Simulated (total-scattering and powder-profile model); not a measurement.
# CuRh₂Se₄ on a powder diffractometer, simulated

CuRh₂Se₄ in the cubic space group Fd3̄m, with a = 10.304 Å (computed by DFT). The scan is simulated, not measured: kinematic lines for Cu Kα₁ and Kα₂ radiation, an instrument's peak width, crystallites of 25 nm, a background and counting noise; each point is the mean of five steps.

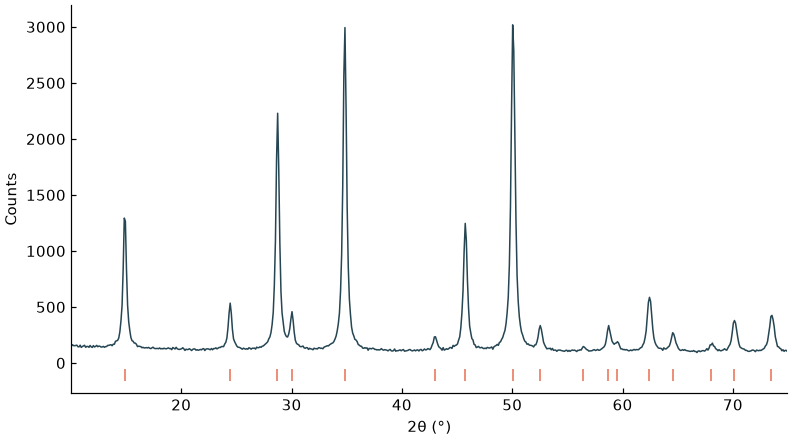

The ticks mark the lines that reach 0.4 % of the strongest; all 14 that reach 3 % of the strongest form maxima of their own. The highest peak, at 50.06°, is (440) with d = 1.821 Å. Kα₂ sets a second peak of half the height beside each line, 0.21° higher for (800) at 73.5°, where a line is 0.41° wide, so that the two merge. Between the peaks the scan holds about 110 counts, which scatter by about 5 by chance, so lines under some 0.5 % of the highest peak are lost in noise.
